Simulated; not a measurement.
# NaCl (100): surface energy and levels, part 2 of 2

The task, for NaCl: compute energy, relaxation and work function or band edges of the (100) face.

DFT PBEsol, scalar-relativistic, plane waves, PAW. Earlier steps stand in the parts before.

### 4 All atoms of the slab relaxed

The COD entry's cell or inner coordinates are ideal or old and differ from later refinements, so a difference from it is no clean test against experiment.

The input, input.yaml:

```yaml
crystal:
  lattice:
    - [3.961144601, 0.0, 0.0]
    - [0.0, 3.961144601, 0.0]
    - [0.0, 0.0, 26.2038088344]
  atoms:
    - { symbol: Na, position: [0.5, 0.5, 0.2862179329] }
    - { symbol: Cl, position: [0.0, 0.0, 0.2862179329] }
    - { symbol: Na, position: [0.0, 0.0, 0.3931089665] }
    - { symbol: Cl, position: [0.5, 0.5, 0.3931089665] }
    - { symbol: Na, position: [0.5, 0.5, 0.5] }
    - { symbol: Cl, position: [0.0, 0.0, 0.5] }
    - { symbol: Na, position: [0.0, 0.0, 0.6068910335] }
    - { symbol: Cl, position: [0.5, 0.5, 0.6068910335] }
    - { symbol: Na, position: [0.5, 0.5, 0.7137820671] }
    - { symbol: Cl, position: [0.0, 0.0, 0.7137820671] }
basis:
  ecutwfc: 420
kpoints:
  mp_grid: { grid: [7, 7, 1] }
hamiltonian:
  xc: pbesol
scf:
  occupations: { method: gaussian, width: 0.05 }
output:
  forces: true
  eigenvalues: true
relax:
  adjacent_minimum: "off"
  f_tol: 0.02
  max_steps: 60
efield:
  axis: 3
  dipole_correction: true
```

On the command line:

```sh
$ dft run input.yaml --threads 1 --pin off --max-ram 2560MiB --backend cpu --events-out ev --progress --plain --runs-dir out
```

Log:

```text
Warning: RAYON_NUM_THREADS=1 ignored (pool sized by the plan → 1); use --threads N
Engine: dft, aarch64-unknown-linux-gnu
Pseudopotentials: kind: paw
Pseudopotential: Na, paw, valence charge 9, recommended cutoff 420 eV (normal), Na.paw
Pseudopotential: Cl, paw, valence charge 7, recommended cutoff 420 eV (normal), Cl.paw
Functional definition: PBEsol
  exchange = pbesol_x
  correlation = pbesol_c
Crystal: 10 atoms, lattice volume = 411.155 Å³
Basis set: ecut = 420 eV, 8071 PW (Γ), exchange–correlation on 54×54×360 points (8 copies of the dense FFT grid, shifted against one another)
Bands: 50, of which v1, the nominal top of the filled ones, is band 40 counted from 1 (39 counted from 0)
Symmetry: 8 space group operations
k-points: 10 of 49
Non-local potential: Na, projectors of the file, l = 0: 3, l = 1: 2, l = 2: 1
Non-local potential: Cl, projectors of the file, l = 0: 2, l = 1: 2, l = 2: 2
PAW form: soft (Blöchl's): semilocal exchange-correlation on the pseudo side does not see the compensation charge
PAW frozen core: Na, regenerated for the run's functional, and the local potential with it (the file was generated under x = pbe(κ = 0.804, μ = 0.2195149727645171), c = pbe(β = 0.06672455060314922))
PAW frozen core: Cl, regenerated for the run's functional, and the local potential with it (the file was generated under x = pbe(κ = 0.804, μ = 0.2195149727645171), c = pbe(β = 0.06672455060314922))
PAW one-centre angular grid: Na, 110 points (default); XC on 64 Gauss nodes
PAW one-centre angular grid: Cl, 110 points (default); XC on 64 Gauss nodes
Initial density: superposition of atomic densities (neutral atoms: chi_scale 0, normalization atom), corrected by the library's trained network
Initial wavefunctions: pseudopotential atomic-orbital guess
Functional: x = pbesol(κ = 0.804, μ = 0.12345679012345678), c = pbesol(β = 0.046)
SCF iter   1: F=—  HF=-12701.100219 eV  |F-HF|=—  |Δ(HF+E_count)|=         —  Δρ=2.62e-3  dr2=3.67e-2  ethr=1.77e-3  p=0.000 e·Å  D=1.76e-14 V/Å  ΔV_dip=-0.00 eV  dr2_dipole=1.90e-9  V_vac-E_F(+/−)=4.04/4.04 eV  ⟨swp⟩=11.6  Hψ=2394  notcnv=0  defer=2
efield: sawtooth ramp at fractional position 0.9500 (placed from the atoms, in the widest stretch of the axis that holds none; the zero of the levels goes with the place), width 0.1000; the density the first Hamiltonian is built on has a dipole p = 0.000 e·Å; the dipole correction subtracts the counter field D = 1.76e-14 V/Å, which shifts the + side's vacuum level by -0.00 eV against the − side's; the planar-averaged density in the ramp window peaks in size at 4.0e-5 e/Å³
preconditioner: auto → Resta (q_TF=auto, 2.077 Å⁻¹)  ε∞=2.0  [insulator: Δε(μ)=4.874 eV  Ē_g=11.432 eV  σ=0.050 eV  W_gap=1.00  n_scr=60 (ndim 8)  ℏωp=11.6 eV  f_vac=0.457  D(μ)=0.00/eV (n_scr^D=0)  ε∞_Penn≈2.0  vacuum switching on, ρ_ref=9.5e-3 e/Å³]
SCF iter   2: F=—  HF=-12701.086746 eV  |F-HF|=—  |Δ(HF+E_count)|=   1.35e-2  Δρ=8.03e-4  dr2=3.15e-3  ethr=4.58e-5  p=-0.000 e·Å  D=-1.09e-5 V/Å  ΔV_dip=0.00 eV  dr2_dipole=1.88e-9  V_vac-E_F(+/−)=3.99/3.99 eV  ⟨swp⟩=2.5  Hψ=874  notcnv=0  defer=32
SCF iter   3: F=—  HF=-12701.086960 eV  |F-HF|=—  |Δ(HF+E_count)|=   2.13e-4  Δρ=2.60e-4  dr2=2.50e-4  ethr=3.93e-6  p=0.000 e·Å  D=7.41e-6 V/Å  ΔV_dip=-0.00 eV  dr2_dipole=5.44e-10  V_vac-E_F(+/−)=3.93/3.93 eV  ⟨swp⟩=3.0  Hψ=909  notcnv=0  defer=32
SCF iter   4: F=—  HF=-12701.087098 eV  |F-HF|=—  |Δ(HF+E_count)|=   1.38e-4  Δρ=7.49e-5  dr2=1.46e-5  ethr=3.13e-7  p=-0.000 e·Å  D=-1.40e-5 V/Å  ΔV_dip=0.00 eV  dr2_dipole=2.26e-9  V_vac-E_F(+/−)=3.90/3.90 eV  ⟨swp⟩=3.2  Hψ=923  notcnv=0  defer=36
iter 5 did not close the SCF: its close was put off for the readings that it lacked (scf_convergence_deferred on its scf_iter line)
SCF iter   5: F=-12701.087095 eV  HF=-12701.087093 eV  |F-HF|=1.66e-6  |Δ(HF+E_count)|=   4.71e-6  Δρ=1.60e-5  dr2=7.39e-7  ethr=1.82e-8  p=-0.000 e·Å  D=-3.76e-9 V/Å  ΔV_dip=0.00 eV  dr2_dipole=9.33e-14  V_vac-E_F(+/−)=3.90/3.90 eV  ⟨swp⟩=2.0  Hψ=873  notcnv=0  defer=36
iter 6 did not close the SCF: its close was put off until two iterations running show no level that it waits for move by more than its bar (scf_convergence_deferred on its scf_iter line)
SCF iter   6: F=-12701.087095 eV  HF=-12701.087095 eV  |F-HF|=3.20e-8  |Δ(HF+E_count)|=   1.87e-6  Δρ=5.11e-6  dr2=5.44e-8  ethr=9.24e-10  p=-0.000 e·Å  D=-1.95e-7 V/Å  ΔV_dip=0.00 eV  dr2_dipole=6.27e-13  V_vac-E_F(+/−)=3.90/3.90 eV  ⟨swp⟩=12.2  Hψ=2139  notcnv=0
iter 7 did not close the SCF: its close was put off until two iterations running show no level that it waits for move by more than its bar (scf_convergence_deferred on its scf_iter line)
SCF iter   7: F=-12701.087095 eV  HF=-12701.087095 eV  |F-HF|=1.66e-9  |Δ(HF+E_count)|=   4.03e-9  Δρ=1.01e-6  dr2=5.81e-9  ethr=6.80e-11  p=0.000 e·Å  D=3.18e-7 V/Å  ΔV_dip=-0.00 eV  dr2_dipole=1.43e-12  V_vac-E_F(+/−)=3.90/3.90 eV  ⟨swp⟩=4.3  Hψ=1683  notcnv=0
SCF iter   8: F=-12701.087095 eV  HF=-12701.087095 eV  |F-HF|=9.31e-10  |Δ(HF+E_count)|=   3.68e-9  Δρ=1.64e-7  dr2=1.38e-10  ethr=7.26e-12  p=-0.000 e·Å  D=-3.49e-8 V/Å  ΔV_dip=0.00 eV  dr2_dipole=1.44e-14  V_vac-E_F(+/−)=3.90/3.90 eV  ⟨swp⟩=3.2  Hψ=1547  notcnv=0
SCF 1 converged in 8 iterations: F = -12701.087095 eV  dr2 = 1.38e-10
relax step   1: F+E_penalty+E_count = -12701.08709533 eV  Δ(F+E_penalty+E_count) = +0.000e0 eV  max|allowed force component| = 1.553e-1 eV/Å  Δτ_max = 0.0000 Å  (8 SCF iters, dr2 threshold 1.00e-5 eV, accepted)
Initial density: handed on by an earlier stage of this run
Initial wavefunctions: those handed on with the density
iter 1 solved again at ethr=3.29e-5 eV; its pass at ethr=3.10e-3 eV (dr2=2.63e-2 eV) is discarded
SCF iter   1: F=—  HF=-12701.105239 eV  |F-HF|=—  |Δ(HF+E_count)|=         —  Δρ=8.08e-4  dr2=2.53e-2  ethr=3.29e-5  p=-0.000 e·Å  D=-3.49e-8 V/Å  ΔV_dip=0.00 eV  dr2_dipole=1.70e-13  V_vac-E_F(+/−)=3.88/3.88 eV  ⟨swp⟩=2.1  Hψ=1546  notcnv=0  defer=42
efield: sawtooth ramp at fractional position 0.9500 (handed on by an earlier solve), width 0.1000; the density the first Hamiltonian is built on has a dipole p = -0.000 e·Å; the dipole correction subtracts the counter field D = -3.49e-8 V/Å, which shifts the + side's vacuum level by +0.00 eV against the − side's; the planar-averaged density in the ramp window peaks in size at 8.8e-6 e/Å³
preconditioner: auto → Resta (q_TF=auto, 2.077 Å⁻¹)  ε∞=2.0  [insulator: Δε(μ)=4.988 eV  Ē_g=11.596 eV  σ=0.050 eV  W_gap=1.00  n_scr=60 (ndim 8)  ℏωp=11.6 eV  f_vac=0.456  D(μ)=0.00/eV (n_scr^D=0)  ε∞_Penn≈2.0  vacuum switching on, ρ_ref=9.8e-3 e/Å³]
SCF iter   2: F=—  HF=-12701.099755 eV  |F-HF|=—  |Δ(HF+E_count)|=   5.48e-3  Δρ=4.90e-4  dr2=3.38e-3  ethr=3.16e-5  p=0.000 e·Å  D=6.62e-8 V/Å  ΔV_dip=-0.00 eV  dr2_dipole=9.05e-15  V_vac-E_F(+/−)=4.10/4.10 eV  ⟨swp⟩=2.5  Hψ=645  notcnv=0  defer=42
SCF iter   3: F=—  HF=-12701.099226 eV  |F-HF|=—  |Δ(HF+E_count)|=   5.30e-4  Δρ=1.52e-4  dr2=2.97e-4  ethr=4.22e-6  p=0.000 e·Å  D=2.59e-8 V/Å  ΔV_dip=-0.00 eV  dr2_dipole=1.44e-14  V_vac-E_F(+/−)=4.22/4.22 eV  ⟨swp⟩=2.6  Hψ=633  notcnv=0  defer=42
SCF iter   4: F=—  HF=-12701.099677 eV  |F-HF|=—  |Δ(HF+E_count)|=   4.51e-4  Δρ=5.33e-5  dr2=1.10e-5  ethr=3.72e-7  p=0.000 e·Å  D=7.62e-8 V/Å  ΔV_dip=-0.00 eV  dr2_dipole=2.71e-15  V_vac-E_F(+/−)=4.26/4.26 eV  ⟨swp⟩=2.0  Hψ=671  notcnv=0  defer=42
iter 5 did not close the SCF: its close was put off until two iterations running show no level that it waits for move by more than its bar (scf_convergence_deferred on its scf_iter line)
SCF iter   5: F=-12701.099685 eV  HF=-12701.099686 eV  |F-HF|=2.96e-7  |Δ(HF+E_count)|=   8.87e-6  Δρ=1.02e-5  dr2=6.59e-7  ethr=1.88e-9  p=0.000 e·Å  D=1.06e-7 V/Å  ΔV_dip=-0.00 eV  dr2_dipole=1.87e-14  V_vac-E_F(+/−)=4.27/4.27 eV  ⟨swp⟩=16.2  Hψ=2749  notcnv=0
iter 6 did not close the SCF: its close was put off until two iterations running show no level that it waits for move by more than its bar (scf_convergence_deferred on its scf_iter line)
SCF iter   6: F=-12701.099686 eV  HF=-12701.099686 eV  |F-HF|=4.05e-8  |Δ(HF+E_count)|=   1.94e-8  Δρ=2.47e-6  dr2=2.17e-8  ethr=8.24e-10  p=0.000 e·Å  D=6.78e-8 V/Å  ΔV_dip=-0.00 eV  dr2_dipole=2.16e-16  V_vac-E_F(+/−)=4.27/4.27 eV  ⟨swp⟩=4.8  Hψ=1782  notcnv=0
SCF iter   7: F=-12701.099686 eV  HF=-12701.099686 eV  |F-HF|=2.33e-10  |Δ(HF+E_count)|=   4.65e-8  Δρ=4.36e-7  dr2=8.66e-10  ethr=2.71e-11  p=0.000 e·Å  D=5.92e-8 V/Å  ΔV_dip=-0.00 eV  dr2_dipole=1.50e-17  V_vac-E_F(+/−)=4.27/4.27 eV  ⟨swp⟩=3.9  Hψ=1417  notcnv=0
SCF 2 converged in 7 iterations: F = -12701.099686 eV  dr2 = 8.66e-10
relax step   2: F+E_penalty+E_count = -12701.09968564 eV  Δ(F+E_penalty+E_count) = -1.259e-2 eV  max|allowed force component| = 5.724e-2 eV/Å  Δτ_max = 0.0727 Å  (7 SCF iters, dr2 threshold 1.51e-6 eV, accepted)
SCF iter   1: F=—  HF=-12701.102640 eV  |F-HF|=—  |Δ(HF+E_count)|=         —  Δρ=3.09e-4  dr2=2.76e-3  ethr=2.65e-5  p=0.000 e·Å  D=5.92e-8 V/Å  ΔV_dip=-0.00 eV  dr2_dipole=1.13e-13  V_vac-E_F(+/−)=4.27/4.27 eV  ⟨swp⟩=2.8  Hψ=908  notcnv=0  defer=41
efield: sawtooth ramp at fractional position 0.9500 (handed on by an earlier solve), width 0.1000; the density the first Hamiltonian is built on has a dipole p = 0.000 e·Å; the dipole correction subtracts the counter field D = 5.92e-8 V/Å, which shifts the + side's vacuum level by -0.00 eV against the − side's; the planar-averaged density in the ramp window peaks in size at 8.5e-6 e/Å³
preconditioner: auto → Resta (q_TF=auto, 2.077 Å⁻¹)  ε∞=2.0  [insulator: Δε(μ)=5.032 eV  Ē_g=11.631 eV  σ=0.050 eV  W_gap=1.00  n_scr=60 (ndim 8)  ℏωp=11.6 eV  f_vac=0.456  D(μ)=0.00/eV (n_scr^D=0)  ε∞_Penn≈2.0  vacuum switching on, ρ_ref=9.8e-3 e/Å³]
SCF iter   2: F=—  HF=-12701.101845 eV  |F-HF|=—  |Δ(HF+E_count)|=   7.95e-4  Δρ=1.65e-4  dr2=3.08e-4  ethr=3.45e-6  p=-0.000 e·Å  D=-2.39e-8 V/Å  ΔV_dip=0.00 eV  dr2_dipole=6.76e-14  V_vac-E_F(+/−)=4.22/4.22 eV  ⟨swp⟩=2.0  Hψ=699  notcnv=0  defer=41
SCF iter   3: F=—  HF=-12701.101744 eV  |F-HF|=—  |Δ(HF+E_count)|=   1.00e-4  Δρ=4.66e-5  dr2=2.31e-5  ethr=3.85e-7  p=0.000 e·Å  D=8.14e-8 V/Å  ΔV_dip=-0.00 eV  dr2_dipole=2.81e-14  V_vac-E_F(+/−)=4.20/4.20 eV  ⟨swp⟩=2.0  Hψ=579  notcnv=0  defer=41
SCF iter   4: F=—  HF=-12701.102133 eV  |F-HF|=—  |Δ(HF+E_count)|=   3.88e-4  Δρ=1.52e-5  dr2=7.09e-7  ethr=2.88e-8  p=0.000 e·Å  D=6.83e-9 V/Å  ΔV_dip=-0.00 eV  dr2_dipole=3.50e-14  V_vac-E_F(+/−)=4.19/4.19 eV  ⟨swp⟩=2.0  Hψ=809  notcnv=0  defer=41
SCF iter   5: F=-12701.102133 eV  HF=-12701.102134 eV  |F-HF|=5.01e-9  |Δ(HF+E_count)|=   7.02e-7  Δρ=2.97e-6  dr2=3.17e-8  ethr=1.25e-10  p=0.000 e·Å  D=1.34e-7 V/Å  ΔV_dip=-0.00 eV  dr2_dipole=1.43e-13  V_vac-E_F(+/−)=4.19/4.19 eV  ⟨swp⟩=13.2  Hψ=2279  notcnv=0
SCF 3 converged in 5 iterations: F = -12701.102133 eV  dr2 = 3.17e-8
relax step   3: F+E_penalty+E_count = -12701.10213350 eV  Δ(F+E_penalty+E_count) = -2.448e-3 eV  max|allowed force component| = 4.640e-3 eV/Å  Δτ_max = 0.0216 Å  (5 SCF iters, accepted)
SCF converged after 5 iterations
Free energy (F): -12701.102133 eV
Harris-Foulkes:  -12701.102134 eV  (|F-HF|=5.01e-9)
Internal energy: -12701.102133 eV  (E = F + TS)
E sigma→0 (E₀):  -12701.102133 eV
Fermi energy:    0.040108 eV
Dipole field:    D = -0.000000 V/Å  (p = -0.000001 e·Å, saw-weighted, corrected)
Work function:   Φ+ = 4.1910 eV   Φ− = 4.1910 eV
Levels:          The Fermi level and band energies are counted from a zero that moves with the ramp; work functions are not
--- Per-component energies (eV) ---
  E_band       = -1450.881507
  E_kinetic    = 1412.038205
  E_local      = -43975.742791  (includes V_loc(G=0)·N_el)
  E_nonlocal   = 723.954779
  E_hartree    = 20714.523802
  E_xc         = -724.360916
  E_vxc        = -858.381473  (∫ρ·V_xc dr)
  E_paw        = -4476.613726  (= ΣΔE_a)
  E_vpaw       = -181.797189  (= ΣTr[D̂ρ^β])
  E_aug_tail   = 0.000397  (compensation charges beyond the density's cutoff)
  E_efield     = 0.000000  (sawtooth field / dipole correction)
  E_vefield    = 0.000000  (∫n·V_field dr)
  E_ewald      = 13624.432487
  E_core_change = 0.665629  (= ΣΔE_core)
  E_smearing   = -0.000000  (= −TS)
  E_closure    = 0.000000  (closes the sum)
  Σ components = -12701.102133   (vs F -12701.102133, Δ=0.00e0)
--- Forces (eV/Å), atoms counted from 1 ---
  atom   1  Na    -0.00000000     0.00000000     0.00221471
  atom   2  Cl    -0.00000000     0.00000000     0.00464016
  atom   3  Na    -0.00000000     0.00000000    -0.00415891
  atom   4  Cl     0.00000000     0.00000000    -0.00310134
  atom   5  Na    -0.00000000     0.00000000    -0.00000039
  atom   6  Cl     0.00000000     0.00000000     0.00000034
  atom   7  Na    -0.00000000     0.00000000     0.00415826
  atom   8  Cl     0.00000000     0.00000000     0.00310210
  atom   9  Na     0.00000000     0.00000000    -0.00221508
  atom  10  Cl    -0.00000000     0.00000000    -0.00463961
  max |Σ_I F_I| component: 2.45e-7 eV/Å
--- Band table (eV; the first three rows and the last of 10) ---
  k-point 0: bands = ["-51.2496", "-51.2496", "-51.0013", "-51.0013", "-50.9706", "-23.3600", "-23.3600", "-23.3173", "-23.3173", "-23.3173", "-23.3173", "-23.0904", "-23.0891", "-23.0870", "-23.0870", "-23.0867", "-23.0867", "-23.0621", "-23.0534", "-23.0534", "-15.1076", "-15.0074", "-14.8113", "-14.6950", "-14.6821", "-4.1191", "-3.8321", "-3.3203", "-3.0379", "-3.0379", "-2.9050", "-2.9050", "-2.8831", "-2.6745", "-2.6745", "-2.5692", "-2.5475", "-2.5475", "-2.4726", "-2.4726", "2.5524", "2.8396", "3.5291", "4.2964", "4.3890", "5.0093", "5.0559", "5.5092", "5.5218", "5.8878"]
  k-point 1: bands = ["-51.2496", "-51.2496", "-51.0013", "-51.0013", "-50.9705", "-23.3598", "-23.3598", "-23.3207", "-23.3207", "-23.3169", "-23.3169", "-23.0917", "-23.0905", "-23.0894", "-23.0889", "-23.0865", "-23.0863", "-23.0616", "-23.0564", "-23.0531", "-15.0667", "-14.9755", "-14.7907", "-14.6743", "-14.6657", "-4.0655", "-3.8705", "-3.5062", "-3.2747", "-3.0650", "-3.0057", "-3.0032", "-2.8844", "-2.7986", "-2.7905", "-2.6661", "-2.6086", "-2.5498", "-2.5267", "-2.4889", "2.9547", "3.1489", "3.7546", "4.4776", "4.6063", "5.2543", "5.3022", "5.7090", "5.8932", "6.1848"]
  k-point 2: bands = ["-51.2494", "-51.2494", "-51.0012", "-51.0012", "-50.9704", "-23.3593", "-23.3593", "-23.3282", "-23.3282", "-23.3160", "-23.3160", "-23.1000", "-23.0982", "-23.0906", "-23.0879", "-23.0855", "-23.0854", "-23.0627", "-23.0610", "-23.0523", "-14.9652", "-14.9013", "-14.7534", "-14.6281", "-14.6269", "-4.0934", "-4.0879", "-3.8143", "-3.7594", "-3.4459", "-3.3685", "-3.0652", "-2.9191", "-2.8335", "-2.7718", "-2.6752", "-2.6524", "-2.6382", "-2.5593", "-2.5342", "3.8283", "3.8537", "4.2643", "4.7301", "5.1046", "5.5297", "5.6686", "6.1060", "6.6001", "6.7666"]
  k-point 9: bands = ["-51.2490", "-51.2490", "-51.0008", "-51.0008", "-50.9700", "-23.3578", "-23.3578", "-23.3283", "-23.3283", "-23.3279", "-23.3279", "-23.0986", "-23.0983", "-23.0982", "-23.0976", "-23.0873", "-23.0858", "-23.0641", "-23.0640", "-23.0620", "-14.7785", "-14.7679", "-14.6884", "-14.5223", "-14.5220", "-4.1049", "-4.0933", "-3.9373", "-3.8825", "-3.6908", "-3.5588", "-3.4660", "-3.3221", "-3.2295", "-3.1416", "-3.1294", "-3.1281", "-3.0652", "-2.7651", "-2.7612", "5.0528", "5.1829", "5.3579", "5.6666", "5.7143", "5.7574", "6.0040", "6.2065", "6.3050", "6.6221"]
--- Relaxed structure (3 steps of the walk, 3 accepted, 0 SCFs on fresh bases) ---
  F+E_penalty+E_count = -12701.10213350 eV   max|allowed force component| = 4.640e-3 eV/Å
  atoms:
    - { symbol: Na, position: [0.5, 0.5, 0.2885286438930813] }
    - { symbol: Cl, position: [2.2674523602126076e-37, 0.0, 0.2846851887048315] }
    - { symbol: Na, position: [3.6821246794424616e-38, 0.0, 0.3924013292921576] }
    - { symbol: Cl, position: [0.5, 0.5, 0.3935476509846646] }
    - { symbol: Na, position: [0.5, 0.5, 0.5000000004890787] }
    - { symbol: Cl, position: [4.16644592162336e-37, 0.0, 0.5000000011753342] }
    - { symbol: Na, position: [4.864512795966953e-38, 0.0, 0.6075986719064358] }
    - { symbol: Cl, position: [0.5, 0.5, 0.6064523494888252] }
    - { symbol: Na, position: [0.5, 0.5, 0.7114713562606777] }
    - { symbol: Cl, position: [-1.4826170351816968e-36, 0.0, 0.7153148078049136] }
```

Wall time 71 s (1 thread of Arm Neoverse V1, shared host); peak memory 0.53 GiB.

The steps of the relaxation:

| step | E - E(step 1) (eV/cell) | largest force component (eV/Å) |
| --- | --- | --- |
| 1 | 0.0000 | 0.1553 |
| 2 | -0.0126 | 0.0572 |
| 3 | -0.0150 | 0.0046 |

Step 1 is the start.

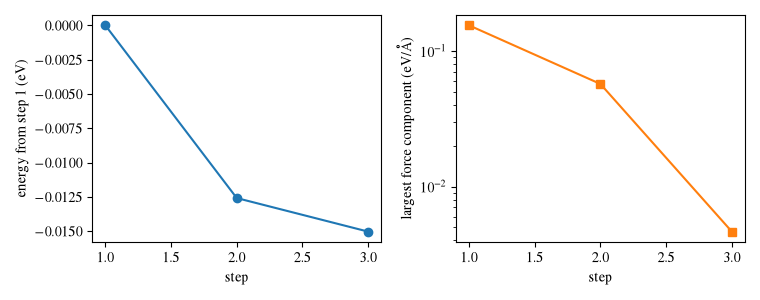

Energy and largest force along the relaxation.

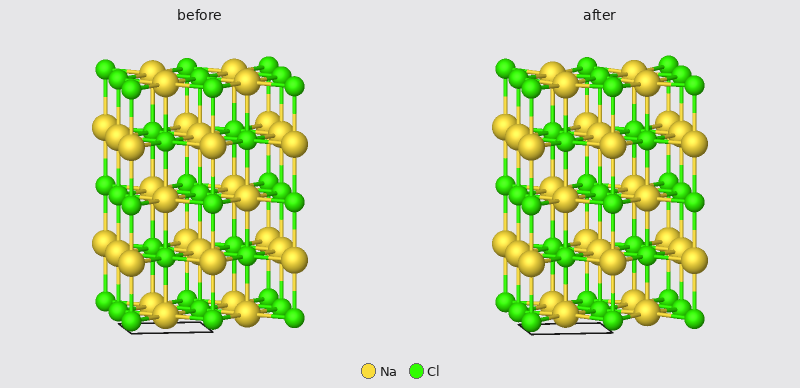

The structure before (left) and after (right) the relaxation, drawn at the same scale. The change is too small to see at this scale.

From the log: gap on the mesh 5.03 eV; ionisation potential 6.70 eV; electron affinity 1.68 eV.

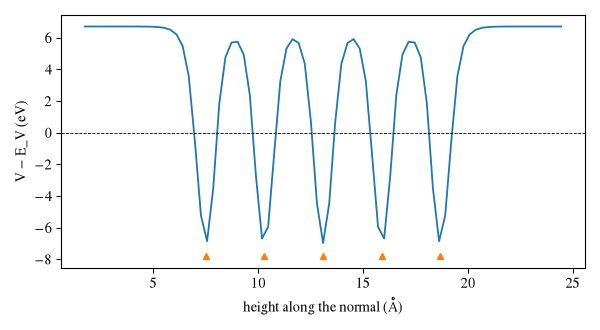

Plane-averaged electrostatic potential energy of an electron across the slab, counted from the valence-band top; triangles mark the atomic planes. The flat parts are the vacuum levels.

### 5 What the (100) slab gives

γ = (E_slab − N E_bulk) / (2A); here N = 10 and A = 15.69 Å².

|  | as cut | relaxed |
| --- | --- | --- |
| surface energy, mean of both faces | 0.18 J/m² | 0.17 J/m² |
| gap of the slab on the mesh | 4.92 eV | 5.03 eV |
| bulk valence top under the vacuum level | 6.32 eV | 6.65 eV |
| bulk conduction bottom under the vacuum level | 1.31 eV | 1.64 eV |
| dipole along +c (e·Å/cell) | 0.000 | 0.000 |

The bulk's band edges are placed through the mean potential in the slab's middle.

How the layers moved (bottom to top):

```tsv
plane	atoms	spacing to the next, as cut (Å)	relaxed (Å)	change (%)	rumpling (Å)
1	NaCl	2.801	2.787	-0.5	0.101
2	NaCl	2.801	2.804	+0.1	0.030
3	NaCl	2.801	2.804	+0.1	0.000
4	NaCl	2.801	2.787	-0.5	0.030
5	NaCl				0.101
```

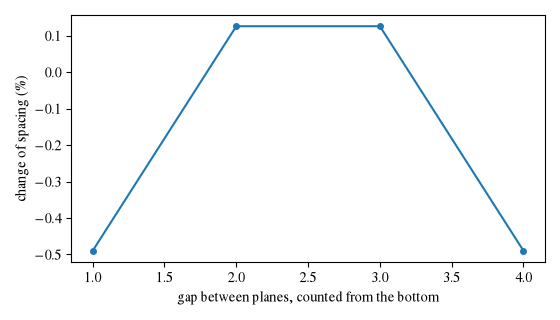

Change of each interlayer spacing on relaxation.

### 6 Results

The summary covers parts 1 to 2.

| quantity | value |
| --- | --- |
| surface energy, (100), cut with NaCl on top | 0.17 J/m² |
| bulk valence top under the vacuum level, (100), cut with NaCl on top | 6.65 eV |

In words: On (100) the top spacing contracts by 0.5 %, and relaxation gains 0.008 J/m² a face. The top plane rumples by 0.10 Å.
